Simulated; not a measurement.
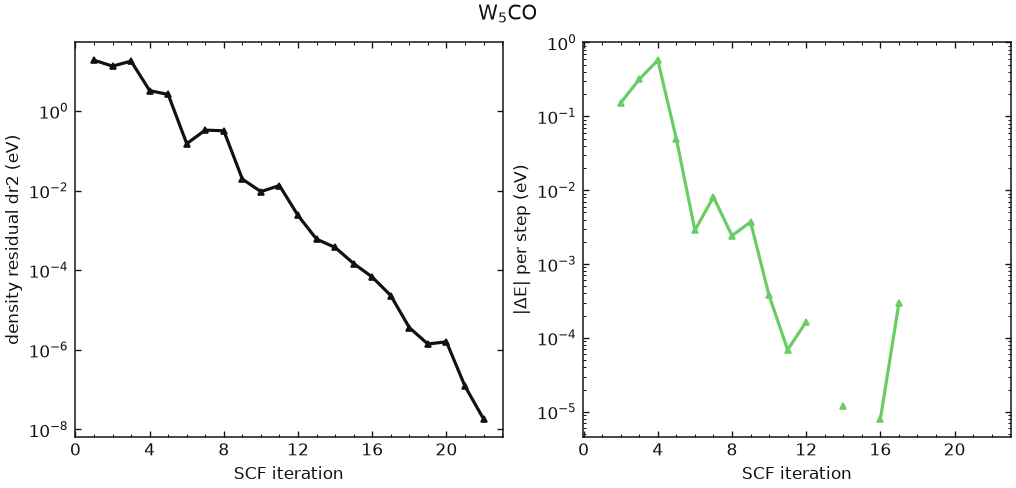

The plot shows the SCF iterations of a calculation: density residual dr2, step-to-step change of the Harris–Foulkes energy. Energy differences below 3 × 10⁻⁶ eV aren't drawn. The starting density is a sum of atomic densities corrected by a trained network.

W5CO (slab, 7 atoms in the cell), run with an electronic-structure code.

```
crystal:
  lattice:
    - [3.1543602814, 0.0, 0.0]
    - [0.0, 3.1543602814, 0.0]
    - [0.0, 0.0, 26.4587205627]
  atoms:
    - { symbol: W, position: [0.5, 0.5, 0.3212551408] }
    - { symbol: W, position: [0.0, 0.0, 0.3808642265] }
    - { symbol: W, position: [0.5, 0.5, 0.4392136941] }
    - { symbol: W, position: [0.0, 0.0, 0.5000791146] }
    - { symbol: W, position: [0.5, 0.5, 0.5569665298] }
    - { symbol: C, position: [0.0, 0.5, 0.6174618853] }
    - { symbol: O, position: [0.0, 0.5, 0.661675422] }
basis:
  ecutwfc: 420
kpoints:
  mp_grid: { grid: [1, 1, 1] }
hamiltonian:
  xc: pbesol
scf:
  occupations: { method: gaussian, width: 0.1 }
  max_iter: 50
output:
  forces: true
  eigenvalues: true
efield:
  axis: 3
  dipole_correction: true
  ramp_width: 0.04
```

Command:
```bash
dft run input.yaml --threads 1 --pin off --max-ram 2560MiB --backend cpu --events-out ev --progress --plain --runs-dir out
```

> Did the calculation converge?

The run converged; it took 22 iterations. The residual comes down, with one marked jump up, by a factor of about 2, at step 7.

> What is the residual at the start and at the end?

It starts near 20 and ends near 2 × 10⁻⁸ eV.

> Is anything amiss with this input?

The input holds a fault (one k-point for a small cell). The SCF closed all the same, which doesn't make the results meaningful for the real system.

Cost: the run behind this (7 atoms in its input) took 3.9 s on one thread of Intel Xeon Platinum 8259CL (Skylake/Cascade Lake), with a peak memory of 0.41 GiB. The host was shared, and the program was a development build.
